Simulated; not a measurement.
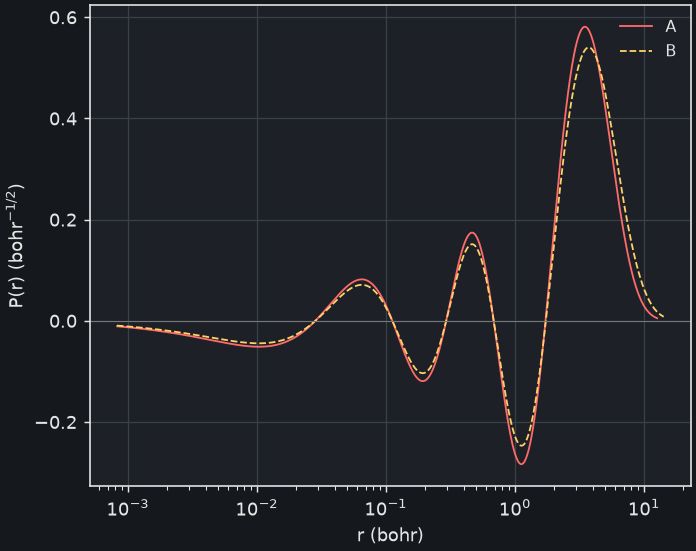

Two charge states of promethium were computed: Pm in [Xe] 4f5 6s2 (open shells shared over both j by 2j + 1); Pm⁺ in [Xe] 4f5 6s1 (open shells shared over both j by 2j + 1). Level of theory: Dirac Kohn-Sham, PBE, spin-unpolarised, spherical densities, finite nucleus. Computed with the in-house radial solver.

The plot shows P(r) = r R(r) of the 6s orbital in both runs (large components where relativistic).

> Which curve belongs to which run?

A is Pm⁺ in [Xe] 4f5 6s1 (open shells shared over both j by 2j + 1) (⟨r⟩ = 3.97 bohr, eigenvalue −8.31 eV); B is Pm in [Xe] 4f5 6s2 (open shells shared over both j by 2j + 1) (⟨r⟩ = 4.38 bohr, eigenvalue −3.54 eV). Fewer electrons screen less, so the orbital shrinks.

Run times: of two timed runs behind this, the shorter took 0.17 s of wall time and the longer 0.19 s, on one thread (processor not recorded).
